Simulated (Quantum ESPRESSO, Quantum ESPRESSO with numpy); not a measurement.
# Cd2SeS: pressure against V/V0, fitted and tested on a withheld row

System: Cd2SeS, 2 Cd, 1 Se and 1 S in the cell, space group P3m1. Cell as run: a = 4.215, b = 4.215, c = 6.882 Å, angles 90.0, 90.0, 120.0°, 4 atoms. From the study “Cd2SeS: band edges against volume”.

Method: DFT PBEsol, scalar-relativistic, plane waves, GBRV ultrasoft pseudopotentials (Quantum ESPRESSO 7.5). Settings shared by all rows: cutoff 40 Ry, 9×9×4 k-mesh. A parabola through the 5 volumes nearest rest with the conduction minimum at Γ gives dE_g/dlnV = -1.88 eV at V/V0 = 1, and the pressures give a bulk modulus of 56 GPa there, so the gap moves by 33 meV/GPa. Semilocal functionals usually give gaps that are too small, and light masses that are too light along with them. Spin–orbit coupling is left out, which can shift and split bands of the heavier elements.

The table, with one value held back:

```
V/V0  pressure (GPa)
0.88            9.48
0.91               ?
0.94            3.87
0.96            2.38
0.98            1.06
   1           -0.13
1.02           -1.19
1.04           -2.13
1.06           -2.98
```

Q: Fit the rows given and predict the pressure at V/V0 = 0.91.

**Law.** The bulk modulus is B = −dP/d ln V, and it changes with volume, so the pressure is fitted as a parabola in u = ln(V/0.98). In symbols, P = c0 + c1 u + c2 u², with pressure in GPa.

**Fit.** Least squares on 8 rows gives c0 = 1.0491, c1 = -62.4317 and c2 = 146.466.

```
V/V0          u  computed     fit  computed − fit
0.88   -0.10763      9.48   9.465           0.015
0.94  -0.041673      3.87   3.905          -0.035
0.96  -0.020619      2.38   2.399          -0.019
0.98          0      1.06   1.049           0.011
   1   0.020203     -0.13  -0.152           0.022
1.02   0.040005     -1.19  -1.214           0.024
1.04   0.059423     -2.13  -2.144           0.014
1.06   0.078472     -2.98  -2.948          -0.032
```

At V = 0.98, where u = 0, the slope gives B = −dP/d ln V = 62.4 GPa. The fit crosses zero pressure at u = 0.0175, V = 0.9973.

**Prediction.** At V/V0 = 0.91, u = -0.074108, so the law predicts 6.480 GPa. The computed value is 6.43 GPa, 0.050 below the prediction (0.8 % of it). The row lies between fitted rows, so this is an interpolation. The miss is 2.2 times the rms residual of the fit, 0.023.

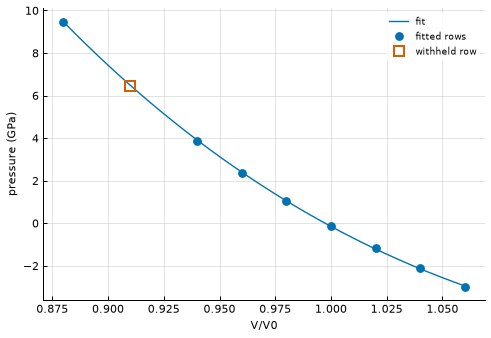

The rows, the fitted law and the withheld row.

Wall times in the study that this comes from, which may hold more runs than are used here (Quantum ESPRESSO's pw.x, PBEsol, Cd2SeS, 4 atoms, cutoff 40 Ry), all on 4 MPI ranks of Arm Neoverse V1, shared host:

| run | k-mesh | dense mesh | runs | wall time |
| --- | --- | --- | --- | --- |
| SCF | 6×6×4 | – | 1 | 14 s |
| cell relaxation | 9×9×4 | – | 10 | 64 s to 5.4 min each |
| SCF | 9×9×4 | – | 1 | 31 s |
| states at fixed density | 12×12×6 | 12×12×6 | 9 | 38 s to 2.1 min each |
| bands at fixed density | – | – | 18 | 29 to 56 s each |

Each time is that of one step. Some steps read the files of earlier runs, which need not all be listed here.

[Launcher and loader lines and one remark on files are left out of these logs.]

[Logs are printed without paths, hosts, clocks, repeated set-up lines and the standing remarks that a program may print on its own settings, such as how far it seeks lower states.]

[Hosts, paths, dates, database ids (printed as entryN), source tags and the programs' standing remarks are cut or masked in the printed files.]
